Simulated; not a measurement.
**Geometry relaxation, with input and output: Ni (part 1 of 3)**

Ni (3 atoms in the cell), computed with DFT r2SCAN, scalar-relativistic, plane waves, PAW, spin-polarised.

The structure derives from a Materials Project entry. It belongs to a series of runs on one base structure; here: film's bulk on the substrate's plane, third vector and atoms relaxed. Figures and captions count atoms from 1; the log counts them from 0 in places.

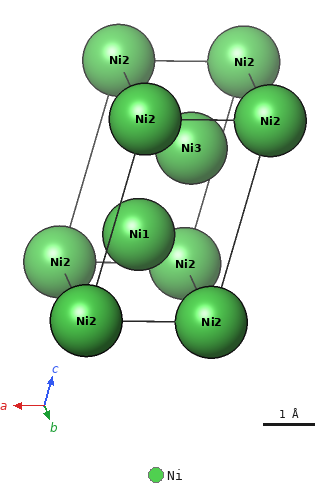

**Figure 1.** The structure as given in the input (spheres-only view of the reduced cell, seen at an oblique angle; atoms are numbered from 1 in the order of the input).

Input file
```yaml
crystal:
  lattice:
    - [4.1772297132, 0.0, 0.0]
    - [-2.0886148566, 3.6175870491, 0.0]
    - [-1.3924099044, 0.0, 2.0565418576]
  atoms:
    - { symbol: Ni, position: [0.3333333333, 0.6666666667, 0.0], spin: 0.9 }
    - { symbol: Ni, position: [0.0, 0.0, 0.0], spin: 0.9 }
    - { symbol: Ni, position: [0.6666666667, 0.3333333333, 0.0], spin: 0.9 }
basis:
  ecutwfc: 500
kpoints:
  mp_grid: { grid: [9, 9, 17] }
hamiltonian:
  xc: r2scan
scf:
  occupations: { method: gaussian, width: 0.1 }
output:
  forces: true
  stress: true
  eigenvalues: true
  populations: true
magnetization:
  spin_polarized: true
relax:
  adjacent_minimum: "off"
  f_tol: 0.01
  max_steps: 50
  cell: { fix: [a, b, gamma], stress_tol: 0.1 }
```

Machine: 8 threads of AMD EPYC (Zen 3), 189 GiB of memory available, shared host.

Launched with:
```bash
dft run input.yaml --threads 8 --pin off --max-ram 20480MiB --backend cpu --events-out ev --progress --plain --runs-dir out
```

Output
```
Engine: dft, x86_64-unknown-linux-gnu
Pseudopotentials: kind: paw
Pseudopotential: Ni, paw, valence charge 18, recommended cutoff 500 eV (meta_gga), Ni.paw
Functional definition: r2SCAN
  parameter k0 = 0.174
  parameter k1 = 0.065
  parameter a1 = 4.9479
  exchange = r2scan_x(k0 = k0, k1 = k1, a1 = a1)
  correlation = r2scan_c
Crystal: 3 atoms, lattice volume = 31.077 Å³
Basis set: ecut = 500 eV, 803 PW (Γ), exchange–correlation on 128×128×80 points (64 copies of the dense FFT grid, shifted against one another)
Bands: 35, of which v1, the nominal top of the filled ones, is band 27 counted from 1 (26 counted from 0)
Symmetry: 12 space group operations
Space group: R-3m (ITA 166), of the structure as read, at distance tolerance 3.1e-5 Å
Magnetic group: BNS 166.97 (UNI 1327), of the structure as read, at distance tolerance 3.1e-5 Å
k-points: 385 of 1377
Non-local potential: Ni, projectors of the file, l = 0: 3, l = 1: 2, l = 2: 3, l = 3: 1
PAW form: soft (Blöchl's): semilocal exchange-correlation on the pseudo side does not see the compensation charge
PAW frozen core: Ni, regenerated for the run's functional (the file was generated under x = pbe(κ = 0.804, μ = 0.2195149727645171), c = pbe(β = 0.06672455060314922))
PAW one-centre angular grid: Ni, 590 points (default); XC on 160 Gauss nodes
Initial density: superposition of atomic densities (chi_scale 0.1, normalization cell)
Starting moments: Σ|m| = 2.7 μB on 3 of 3 sites
Initial wavefunctions: pseudopotential atomic-orbital guess
Functional: x = r2scan, c = r2scan; τ floored in thin density (d = 2e-4 eV/Å³)
iter 1 solved again at ethr=2.28e-3 eV; its pass at ethr=3.10e-3 eV (dr2=1.23e0 eV) is discarded
SCF iter   1: F=—  HF=-17533.184821 eV  |F-HF|=—  |Δ(HF+E_count)|=         —  Δρ=6.73e-2 (↑1.13e-2 ↓6.73e-2)  dr2=1.00e0  dr2_τ=1.66e-2  dr2_m=2.89e-1  M=2.674 μB ∫|m|=2.921 μB  β_m=1.00  ethr=2.28e-3  ⟨swp⟩=3.8  Hψ=146869  notcnv=0
Mixer restart at iter 1: flushing history
preconditioner: auto → Kerker (q_TF=auto, 2.991 Å⁻¹)  [metal: Δε(μ)=0.001 eV  Ē_g=10.716 eV  σ=0.100 eV  W_gap=0.00  n_scr=10 (ndim 8)  ℏωp=36.5 eV  f_vac=0.000  D(μ)=3.96/eV (n_scr^D=58)]
spin=Collinear: Kerker preconditioning applied to the charge; magnetization (m = ρ↑ − ρ↓) channel mixes plain (no charge-response kernel on spin).
SCF iter   2: F=—  HF=-17532.788904 eV  |F-HF|=—  |Δ(HF+E_count)|=   3.96e-1  Δρ=1.60e-2 (↑1.12e-2 ↓1.60e-2)  dr2=3.76e-2  dr2_τ=2.52e-3  dr2_m=4.25e-3  M=2.548 μB ∫|m|=2.948 μB  β_m=1.00  ethr=1.85e-3  ⟨swp⟩=4.4  Hψ=54506  notcnv=0  defer=116  κ⁻¹=1.0e0(r=1)
SCF iter   3: F=—  HF=-17533.447620 eV  |F-HF|=—  |Δ(HF+E_count)|=         —  Δρ=7.09e-2 (↑2.17e-2 ↓7.09e-2)  dr2=5.66e-1  dr2_τ=2.87e-3  dr2_m=5.20e-1  M=3.208 μB ∫|m|=3.707 μB  β_m=1.00  ethr=6.96e-5  ⟨swp⟩=2.1  Hψ=58011  notcnv=0  defer=1618
Mixer restart at iter 3: flushing history
SCF iter   4: F=—  HF=-17536.307673 eV  |F-HF|=—  |Δ(HF+E_count)|=    2.86e0  Δρ=1.28e-1 (↑4.56e-2 ↓1.28e-1)  dr2=4.70e0  dr2_τ=8.19e-3  dr2_m=5.59e-1  M=2.346 μB ∫|m|=2.933 μB  β_m=1.00  ethr=9.26e-5  ⟨swp⟩=3.2  Hψ=67950  notcnv=0  defer=1667
SCF iter   5: F=—  HF=-17535.331385 eV  |F-HF|=—  |Δ(HF+E_count)|=   9.76e-1  Δρ=2.62e-2 (↑2.62e-2 ↓2.22e-2)  dr2=4.55e-1  dr2_τ=1.32e-2  dr2_m=1.83e-3  M=2.416 μB ∫|m|=2.988 μB  β_m=1.00  ethr=9.26e-5  ⟨swp⟩=3.4  Hψ=75431  notcnv=0  defer=1767  κ⁻¹=1.0e0(r=1)
SCF iter   6: F=—  HF=-17535.682046 eV  |F-HF|=—  |Δ(HF+E_count)|=   3.51e-1  Δρ=1.79e-2 (↑9.53e-3 ↓1.79e-2)  dr2=1.65e-1  dr2_τ=3.31e-4  dr2_m=6.07e-3  M=2.366 μB ∫|m|=2.919 μB  β_m=1.00  ethr=9.26e-5  ⟨swp⟩=2.4  Hψ=55572  notcnv=0  defer=1746  κ⁻¹=2.3e-2(r=2)
SCF iter   7: F=—  HF=-17535.782527 eV  |F-HF|=—  |Δ(HF+E_count)|=   1.00e-1  Δρ=1.02e-2 (↑5.08e-3 ↓1.02e-2)  dr2=5.20e-2  dr2_τ=9.55e-5  dr2_m=3.52e-3  M=2.297 μB ∫|m|=2.829 μB  β_m=1.00  ethr=9.26e-5  ⟨swp⟩=2.0  Hψ=47305  notcnv=0  defer=1746  κ⁻¹=2.2e-4(r=3)
SCF iter   8: F=—  HF=-17535.797649 eV  |F-HF|=—  |Δ(HF+E_count)|=   1.51e-2  Δρ=6.79e-3 (↑5.63e-3 ↓6.79e-3)  dr2=1.81e-2  dr2_τ=4.43e-5  dr2_m=1.77e-4  M=2.110 μB ∫|m|=2.591 μB  β_m=1.00  ethr=9.26e-5  ⟨swp⟩=2.0  Hψ=53843  notcnv=0  defer=1753  κ⁻¹=4.5e-5(r=4)
SCF iter   9: F=—  HF=-17535.829438 eV  |F-HF|=—  |Δ(HF+E_count)|=   3.18e-2  Δρ=6.53e-3 (↑2.15e-3 ↓6.53e-3)  dr2=1.15e-2  dr2_τ=2.34e-5  dr2_m=1.65e-3  M=2.135 μB ∫|m|=2.614 μB  β_m=1.00  ethr=3.35e-5  ⟨swp⟩=2.0  Hψ=44350  notcnv=0  defer=1759  κ⁻¹=2.1e-5(r=5)
SCF iter  10: F=—  HF=-17535.834563 eV  |F-HF|=—  |Δ(HF+E_count)|=   5.12e-3  Δρ=3.66e-3 (↑1.67e-3 ↓3.66e-3)  dr2=4.57e-3  dr2_τ=7.71e-6  dr2_m=3.35e-4  M=2.161 μB ∫|m|=2.644 μB  β_m=1.00  ethr=2.13e-5  ⟨swp⟩=1.0  Hψ=26965  notcnv=0  defer=1759  κ⁻¹=6.1e-6(r=6)
SCF iter  11: F=—  HF=-17535.828368 eV  |F-HF|=—  |Δ(HF+E_count)|=   6.19e-3  Δρ=2.85e-3 (↑1.00e-3 ↓2.85e-3)  dr2=2.33e-3  dr2_τ=2.59e-6  dr2_m=2.79e-4  M=2.223 μB ∫|m|=2.717 μB  β_m=1.00  ethr=8.46e-6  ⟨swp⟩=2.0  Hψ=46691  notcnv=0  defer=1758  κ⁻¹=7.5e-7(r=7)
SCF iter  12: F=—  HF=-17535.833485 eV  |F-HF|=—  |Δ(HF+E_count)|=   5.12e-3  Δρ=2.01e-3 (↑6.42e-4 ↓2.01e-3)  dr2=1.11e-3  dr2_τ=1.53e-6  dr2_m=1.54e-4  M=2.200 μB ∫|m|=2.691 μB  β_m=1.00  ethr=4.31e-6  ⟨swp⟩=2.1  Hψ=42141  notcnv=0  defer=1745  κ⁻¹=4.3e-7(r=8)
SCF iter  13: F=—  HF=-17535.834927 eV  |F-HF|=—  |Δ(HF+E_count)|=   1.44e-3  Δρ=6.64e-4 (↑2.74e-4 ↓6.64e-4)  dr2=1.38e-4  dr2_τ=2.30e-7  dr2_m=1.27e-5  M=2.180 μB ∫|m|=2.668 μB  β_m=1.00  ethr=2.05e-6  ⟨swp⟩=2.2  Hψ=39091  notcnv=0  defer=1742  κ⁻¹=2.6e-6(r=8)
SCF iter  14: F=—  HF=-17535.834831 eV  |F-HF|=—  |Δ(HF+E_count)|=   9.67e-5  Δρ=9.59e-5 (↑9.59e-5 ↓7.49e-5)  dr2=8.43e-7  dr2_τ=2.82e-8  dr2_m=1.18e-6  M=2.174 μB ∫|m|=2.661 μB  β_m=1.00  ethr=2.55e-7  ⟨swp⟩=2.1  Hψ=42597  notcnv=0  defer=1730  κ⁻¹=5.6e-7(r=8)
SCF iter  15: F=—  HF=-17535.834877 eV  |F-HF|=—  |Δ(HF+E_count)|=   4.67e-5  Δρ=9.19e-5 (↑4.24e-5 ↓9.19e-5)  dr2=2.54e-6  dr2_τ=1.38e-8  dr2_m=2.65e-7  M=2.177 μB ∫|m|=2.664 μB  β_m=1.00  ethr=1.56e-9  ⟨swp⟩=3.0  Hψ=64142  notcnv=0  defer=1730  κ⁻¹=7.0e-7(r=8)
SCF iter  16: F=—  HF=-17535.834879 eV  |F-HF|=—  |Δ(HF+E_count)|=   1.70e-6  Δρ=2.88e-5 (↑2.88e-5 ↓1.56e-5)  dr2=1.90e-7  dr2_τ=2.80e-9  dr2_m=2.38e-8  M=2.178 μB ∫|m|=2.665 μB  β_m=1.00  ethr=1.56e-9  ⟨swp⟩=2.1  Hψ=48295  notcnv=0  defer=1730  κ⁻¹=1.1e-6(r=8)
SCF iter  17: F=—  HF=-17535.834878 eV  |F-HF|=—  |Δ(HF+E_count)|=   1.08e-6  Δρ=7.52e-6 (↑7.33e-6 ↓7.52e-6)  dr2=1.32e-8  dr2_τ=8.43e-10  dr2_m=2.39e-9  M=2.179 μB ∫|m|=2.667 μB  β_m=1.00  ethr=3.52e-10  ⟨swp⟩=2.7  Hψ=50543  notcnv=0  defer=1730  κ⁻¹=1.3e-7(r=8)
SCF iter  18: F=—  HF=-17535.834880 eV  |F-HF|=—  |Δ(HF+E_count)|=   2.52e-6  Δρ=1.21e-5 (↑5.94e-6 ↓1.21e-5)  dr2=5.35e-8  dr2_τ=1.55e-10  dr2_m=3.90e-9  M=2.179 μB ∫|m|=2.666 μB  β_m=1.00  ethr=2.44e-11  ⟨swp⟩=3.1  Hψ=59516  notcnv=0  defer=1730  κ⁻¹=1.3e-7(r=8)
SCF iter  19: F=—  HF=-17535.834881 eV  |F-HF|=—  |Δ(HF+E_count)|=   4.29e-7  Δρ=4.25e-6 (↑1.88e-6 ↓4.25e-6)  dr2=3.58e-9  dr2_τ=2.22e-11  dr2_m=6.75e-10  M=2.178 μB ∫|m|=2.666 μB  β_m=1.00  ethr=2.44e-11  ⟨swp⟩=3.0  Hψ=55204  notcnv=0  defer=1730  κ⁻¹=2.8e-7(r=8)
SCF iter  20: F=-17535.834881 eV  HF=-17535.834881 eV  |F-HF|=1.12e-8  |Δ(HF+E_count)|=   5.43e-8  Δρ=8.32e-6 (↑2.27e-6 ↓8.32e-6)  dr2=1.68e-8  dr2_τ=4.91e-11  dr2_m=3.62e-9  M=2.178 μB ∫|m|=2.666 μB  ethr=6.62e-12  ⟨swp⟩=7.7  Hψ=108153  notcnv=0
SCF 1 converged in 20 iterations: F = -17535.834881 eV  dr2 = 1.68e-8
  greatest PAW one-centre occupation: 1.001 electrons in one spin orbital (limit 2), on the Ni atom at site 2 (counted from 0), in its partial waves of l = 1
relax step   1: F+E_penalty+E_count = -17535.83488081 eV  Δ(F+E_penalty+E_count) = +0.000e0 eV  max|allowed force component| = 4.066e-26 eV/Å  Δτ_max = 0.0000 Å  P = +3.942 GPa  Ω = 31.077 Å³  fix = [a, b, gamma]  reactions: a +6.794, b +10.223 GPa; gamma -1.980 GPa/rad  (20 SCF iters, dr2 threshold 1.00e-7 eV, accepted)
Crystal: 3 atoms, lattice volume = 30.907 Å³
Basis set: ecut = 500 eV, 795 PW (Γ), exchange–correlation on 128×128×80 points (64 copies of the dense FFT grid, shifted against one another)
Initial density: handed on by an earlier stage of this run
Starting moments: Σ|m| = 2.7 μB on 3 of 3 sites; this step starts from the density that it was given
Initial wavefunctions: those handed on with the density
iter 1 solved again at ethr=2.10e-6 eV; its pass at ethr=3.10e-3 eV (dr2=1.13e-3 eV) is discarded
SCF iter   1: F=—  HF=-17535.837580 eV  |F-HF|=—  |Δ(HF+E_count)|=         —  Δρ=2.14e-3 (↑9.76e-4 ↓2.14e-3)  dr2=1.65e-3  dr2_τ=3.72e-4  dr2_m=1.06e-4  M=2.190 μB ∫|m|=2.672 μB  β_m=1.00  ethr=2.10e-6  ⟨swp⟩=2.1  Hψ=116145  notcnv=0
preconditioner: auto → none  [metal: Δε(μ)=0.002 eV  Ē_g=11.381 eV  σ=0.100 eV  W_gap=0.01  n_scr=2 (ndim 8)  ℏωp=36.6 eV  f_vac=0.000  D(μ)=3.64/eV (n_scr^D=46)]
SCF iter   2: F=—  HF=-17535.839357 eV  |F-HF|=—  |Δ(HF+E_count)|=   1.78e-3  Δρ=1.16e-3 (↑5.08e-4 ↓1.16e-3)  dr2=3.77e-4  dr2_τ=5.29e-6  dr2_m=3.78e-5  M=2.183 μB ∫|m|=2.665 μB  β_m=1.00  ethr=2.10e-6  ⟨swp⟩=2.1  Hψ=44960  notcnv=0  κ⁻¹=1.0e0(r=1)
SCF iter   3: F=—  HF=-17535.839328 eV  |F-HF|=—  |Δ(HF+E_count)|=   2.94e-5  Δρ=2.66e-4 (↑1.64e-4 ↓2.66e-4)  dr2=1.26e-5  dr2_τ=2.36e-7  dr2_m=1.50e-6  M=2.183 μB ∫|m|=2.666 μB  β_m=1.00  ethr=6.99e-7  ⟨swp⟩=2.0  Hψ=37409  notcnv=0  κ⁻¹=4.8e-3(r=2)
SCF iter   4: F=—  HF=-17535.839370 eV  |F-HF|=—  |Δ(HF+E_count)|=   4.16e-5  Δρ=1.33e-4 (↑9.93e-5 ↓1.33e-4)  dr2=1.92e-6  dr2_τ=7.05e-8  dr2_m=3.95e-7  M=2.183 μB ∫|m|=2.666 μB  β_m=1.00  ethr=2.33e-8  ⟨swp⟩=2.0  Hψ=47307  notcnv=0  κ⁻¹=1.6e-4(r=3)
SCF iter   5: F=—  HF=-17535.839409 eV  |F-HF|=—  |Δ(HF+E_count)|=   3.97e-5  Δρ=1.05e-4 (↑5.04e-5 ↓1.05e-4)  dr2=2.30e-6  dr2_τ=1.53e-8  dr2_m=3.86e-7  M=2.181 μB ∫|m|=2.664 μB  β_m=1.00  ethr=3.55e-9  ⟨swp⟩=2.0  Hψ=47960  notcnv=0  κ⁻¹=4.1e-5(r=4)
SCF iter   6: F=—  HF=-17535.839424 eV  |F-HF|=—  |Δ(HF+E_count)|=   1.44e-5  Δρ=9.01e-5 (↑3.52e-5 ↓9.01e-5)  dr2=1.99e-6  dr2_τ=7.00e-9  dr2_m=3.49e-7  M=2.180 μB ∫|m|=2.664 μB  β_m=1.00  ethr=3.55e-9  ⟨swp⟩=2.0  Hψ=37310  notcnv=0  κ⁻¹=3.8e-6(r=5)
SCF iter   7: F=—  HF=-17535.839440 eV  |F-HF|=—  |Δ(HF+E_count)|=   1.65e-5  Δρ=4.54e-5 (↑1.75e-5 ↓4.54e-5)  dr2=4.06e-7  dr2_τ=2.00e-9  dr2_m=1.48e-7  M=2.179 μB ∫|m|=2.662 μB  β_m=1.00  ethr=3.55e-9  ⟨swp⟩=2.2  Hψ=44598  notcnv=0  κ⁻¹=1.2e-6(r=6)
SCF iter   8: F=—  HF=-17535.839446 eV  |F-HF|=—  |Δ(HF+E_count)|=   6.04e-6  Δρ=1.49e-5 (↑1.08e-5 ↓1.49e-5)  dr2=2.37e-8  dr2_τ=2.57e-10  dr2_m=2.88e-8  M=2.178 μB ∫|m|=2.661 μB  β_m=1.00  ethr=7.52e-10  ⟨swp⟩=2.0  Hψ=47150  notcnv=0  κ⁻¹=3.0e-7(r=7)
SCF iter   9: F=—  HF=-17535.839448 eV  |F-HF|=—  |Δ(HF+E_count)|=   1.56e-6  Δρ=1.05e-5 (↑4.44e-6 ↓1.05e-5)  dr2=1.24e-8  dr2_τ=7.59e-11  dr2_m=1.20e-8  M=2.177 μB ∫|m|=2.660 μB  β_m=1.00  ethr=4.39e-11  ⟨swp⟩=2.9  Hψ=55597  notcnv=0  κ⁻¹=1.9e-7(r=8)
SCF iter  10: F=-17535.839448 eV  HF=-17535.839448 eV  |F-HF|=2.17e-9  |Δ(HF+E_count)|=   4.34e-7  Δρ=8.51e-6 (↑3.63e-6 ↓8.51e-6)  dr2=2.35e-8  dr2_τ=3.87e-11  dr2_m=2.25e-9  M=2.176 μB ∫|m|=2.660 μB  ethr=2.30e-11  ⟨swp⟩=2.3  Hψ=103670  notcnv=0
the search or the solves at the SCF's close seem to have found levels that the self-consistency loop had missed (the run counts 2). By its estimate they hold under 1e-12 electrons; where the run keeps them, the occupations were computed again with them
SCF 2 converged in 10 iterations: F = -17535.839448 eV  dr2 = 2.35e-8
```

Cost: the r2SCAN cell relaxation behind this (3 atoms in its input) took 3.1 min of wall time on 8 threads of AMD EPYC (Zen 3). The machine was shared, so the time is rough. The program was a development build.
